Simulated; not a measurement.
## Al2O3: 7 runs along one coordinate

System: Al2O3 (R-3, 10 atoms in the cell).
Method: DFT PBE, scalar-relativistic, plane waves, PAW, PAW set soft_1, no spin polarisation.

The 7 runs differ only in the geometry, by a strain of the cell at fixed fractional positions. Against run 4, the strain is εzz = η. The structure derives from a Materials Project entry.

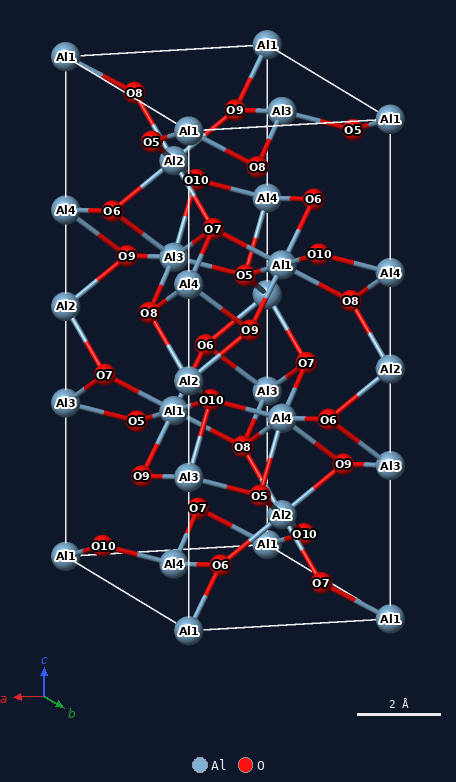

Figure 1. The structure of run 4 (ball-and-stick view of the cell 3 times as large as that of the calculation, set on its symmetry axes, seen at an oblique angle; atoms are numbered from 1 in the order of the input). An atom can appear more than once, as a periodic image.

## Input of run 4
```yaml
crystal:
  lattice:
    - [2.44865, 1.4137287367, 4.5234985771]
    - [-2.44865, 1.4137287367, 4.5234985771]
    - [0.0, -2.8274574733, 4.5234985771]
  atoms:
    - { symbol: Al, position: [0.0, 0.0, 0.0] }
    - { symbol: Al, position: [0.5, 0.5, 0.5] }
    - { symbol: Al, position: [0.6930720587, 0.6930720587, 0.6930720587] }
    - { symbol: Al, position: [0.3069279413, 0.3069279413, 0.3069279413] }
    - { symbol: O, position: [0.3962553302, 0.1076563051, 0.7204101165] }
    - { symbol: O, position: [0.8923436949, 0.2795898835, 0.6037446698] }
    - { symbol: O, position: [0.2795898835, 0.6037446698, 0.8923436949] }
    - { symbol: O, position: [0.7204101165, 0.3962553302, 0.1076563051] }
    - { symbol: O, position: [0.1076563051, 0.7204101165, 0.3962553302] }
    - { symbol: O, position: [0.6037446698, 0.8923436949, 0.2795898835] }
basis:
  ecutwfc: 520.0
kpoints:
  mp_grid: { grid: [6, 6, 6] }
hamiltonian:
  xc: pbe
  pseudopotentials: { kind: paw, paw: { folder: soft_1 } }
scf:
  occupations: { method: gaussian, width: 0.05 }
output:
  forces: true
  stress: true
  eigenvalues: true
```

Command:
```bash
dft run input.yaml --threads 2 --pin off --max-ram 4096MiB --backend cpu --events-out ev --progress --plain --runs-dir out
```

Run 3 differs from it as follows:
```diff
-    - [2.44865, 1.4137287367, 4.5234985771]
-    - [-2.44865, 1.4137287367, 4.5234985771]
-    - [0.0, -2.8274574733, 4.5234985771]
+    - [2.44865, 1.4137287367, 4.3425666667]
+    - [-2.44865, 1.4137287367, 4.3425666667]
+    - [0.0, -2.8274574733, 4.3425666667]
```

## Results, with one run withheld

| run | strain parameter η (%) | free energy per atom, from the lowest run given (meV) | pressure (GPa) | gap on the mesh (eV) |
| --- | --- | --- | --- | --- |
| 1 | −12.0003 | 190.75 | 26.12 | 5.62 |
| 2 | −7.9997 | 76.85 | 13.65 | 5.63 |
| 3 | −3.9998 | ? | ? | ? |
| 4 | 0.0000 | 0.00 | −4.32 | 5.42 |
| 5 | 3.9999 | 21.24 | −10.70 | 4.96 |
| 6 | 7.9997 | 74.00 | −15.75 | 4.41 |
| 7 | 12.0003 | 153.38 | −19.72 | 3.83 |

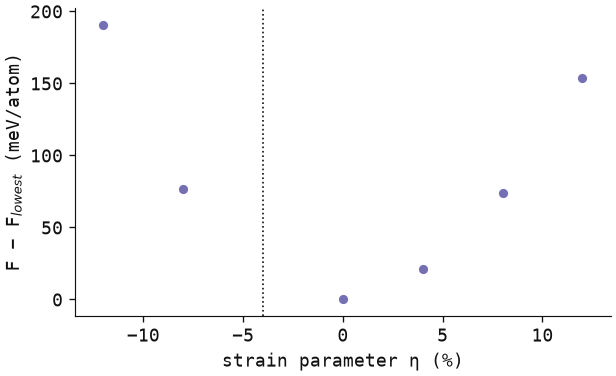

Figure 2. Free energy per atom of the runs given; the dotted line marks run 3.

Estimate the energy of run 3 from the others.

A cubic polynomial in the coordinate, fitted to the 6 runs given, misses them by at most 0.62 meV per atom. With x = η − 0.6667, it reads F = 0.5494 + 2.5044 x + 1.1626 x² − 0.017282 x³ (meV per atom). At run 3 it gives 15.94 meV per atom, and the run itself gives 16.17. The fit has its minimum at η = −0.3857 %. The gap on the mesh lies between 3.83 eV (run 7) and 5.63 eV (run 2); run 3 has 5.57 eV. These are gaps of this functional on this mesh, which can miss the band edges; they aren't the measured gap.

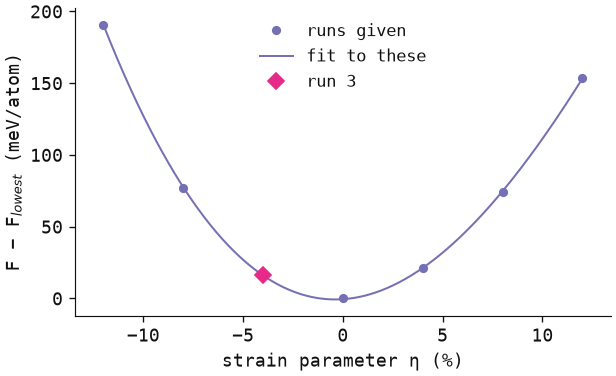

Figure 3. The fit and the withheld run.

## Output, shortened to warnings, some set-up lines, iterations and results (run 3)
```
Basis set: ecut = 520 eV, 2417 PW (Γ), exchange–correlation on 80×80×80 points (8 copies of the dense FFT grid, shifted against one another)
Symmetry: 6 space group operations
k-points: 40 of 216
Initial density: superposition of atomic densities (chi_scale 0.1, normalization cell, long waves kept (reshape's long-wave potential 0.01 eV rms))
[...]
SCF iter   1: F=—  HF=-5572.620870 eV  |F-HF|=—  |Δ(HF+E_count)|=         —  Δρ=1.26e-1  dr2=1.39e1  ethr=3.10e-3  ⟨swp⟩=7.2  Hψ=6818  notcnv=0  defer=7
SCF iter   2: F=—  HF=-5568.999854 eV  |F-HF|=—  |Δ(HF+E_count)|=    3.62e0  Δρ=4.27e-2  dr2=9.50e-1  ethr=3.10e-3  ⟨swp⟩=3.0  Hψ=3115  notcnv=0  defer=162
SCF iter   3: F=—  HF=-5568.851065 eV  |F-HF|=—  |Δ(HF+E_count)|=   1.49e-1  Δρ=2.13e-2  dr2=2.72e-1  ethr=1.98e-3  ⟨swp⟩=2.0  Hψ=1436  notcnv=0  defer=162
SCF iter   4: F=—  HF=-5568.837037 eV  |F-HF|=—  |Δ(HF+E_count)|=   1.40e-2  Δρ=1.75e-3  dr2=2.10e-3  ethr=5.68e-4  ⟨swp⟩=3.0  Hψ=2289  notcnv=0  defer=162
SCF iter   5: F=—  HF=-5568.839667 eV  |F-HF|=—  |Δ(HF+E_count)|=   2.63e-3  Δρ=4.17e-4  dr2=1.45e-4  ethr=4.37e-6  ⟨swp⟩=2.0  Hψ=2071  notcnv=0  defer=82
SCF iter   6: F=—  HF=-5568.839851 eV  |F-HF|=—  |Δ(HF+E_count)|=   1.83e-4  Δρ=8.33e-5  dr2=7.54e-6  ethr=3.02e-7  ⟨swp⟩=2.0  Hψ=1992  notcnv=0  defer=82
SCF iter   7: F=—  HF=-5568.839855 eV  |F-HF|=—  |Δ(HF+E_count)|=   3.82e-6  Δρ=1.96e-5  dr2=3.07e-7  ethr=1.57e-8  ⟨swp⟩=2.0  Hψ=2185  notcnv=0  defer=82
SCF iter   8: F=-5568.839855 eV  HF=-5568.839855 eV  |F-HF|=4.73e-9  |Δ(HF+E_count)|=   1.08e-7  Δρ=2.32e-6  dr2=3.99e-9  ethr=2.08e-10  ⟨swp⟩=13.9  Hψ=6886  notcnv=0
SCF 1 converged in 8 iterations: F = -5568.839855 eV  dr2 = 3.99e-9
SCF converged after 8 iterations
Free energy (F): -5568.839855 eV
Harris-Foulkes:  -5568.839855 eV  (|F-HF|=4.73e-9)
Internal energy: -5568.839855 eV  (E = F + TS)
E sigma→0 (E₀):  -5568.839855 eV
Fermi energy:    9.793474 eV
--- Per-component energies (eV) ---
  E_band       = 27.758616
  E_kinetic    = 1138.354653
  E_local      = -2129.058953  (includes V_loc(G=0)·N_el)
  E_nonlocal   = 351.248461
  E_hartree    = 812.818126
  E_xc         = -591.459111
  E_vxc        = -680.001878  (∫ρ·V_xc dr)
  E_paw        = -2857.522874  (= ΣΔE_a)
  E_vpaw       = -278.421782  (= ΣTr[D̂ρ^β])
  E_aug_tail   = 0.001303  (compensation charges beyond the density's cutoff)
  E_ewald      = -2293.221460
  E_smearing   = -0.000000  (= −TS)
  E_closure    = 0.000000  (closes the sum)
  Σ components = -5568.839855   (vs F -5568.839855, Δ=0.00e0)
--- Forces (eV/Å), atoms counted from 1 ---
  atom   1  Al     0.00000000     0.00000000     0.00000000
  atom   2  Al    -0.00000000     0.00000000    -0.00000000
  atom   3  Al     0.00000000     0.00000000     0.51850409
  atom   4  Al    -0.00000000    -0.00000000    -0.51850409
  atom   5  O     -0.05640992     0.05429789     0.31774341
  atom   6  O     -0.07522831    -0.02170348    -0.31774341
  atom   7  O      0.01881839     0.07600137    -0.31774341
  atom   8  O     -0.01881839    -0.07600137     0.31774341
  atom   9  O      0.07522831     0.02170348     0.31774341
  atom  10  O      0.05640992    -0.05429789    -0.31774341
  max |Σ_I F_I| component: 1.39e-17 eV/Å
--- Stress (GPa, compression-positive) ---
       -2.413818      -0.000004      -0.000000
        0.000004      -2.413818       0.000000
       -0.000000       0.000000      15.826001
  P = ⅓ Tr σ = 3.6661 GPa (36.661 kbar)
```

Timing: 7 timed runs behind this (PBE single point; inputs of 10 atoms) took 9.7 to 11 s of wall time each (median 11 s), on 2 threads of Arm Neoverse N1. The hosts were shared with other jobs. The program was a development build.
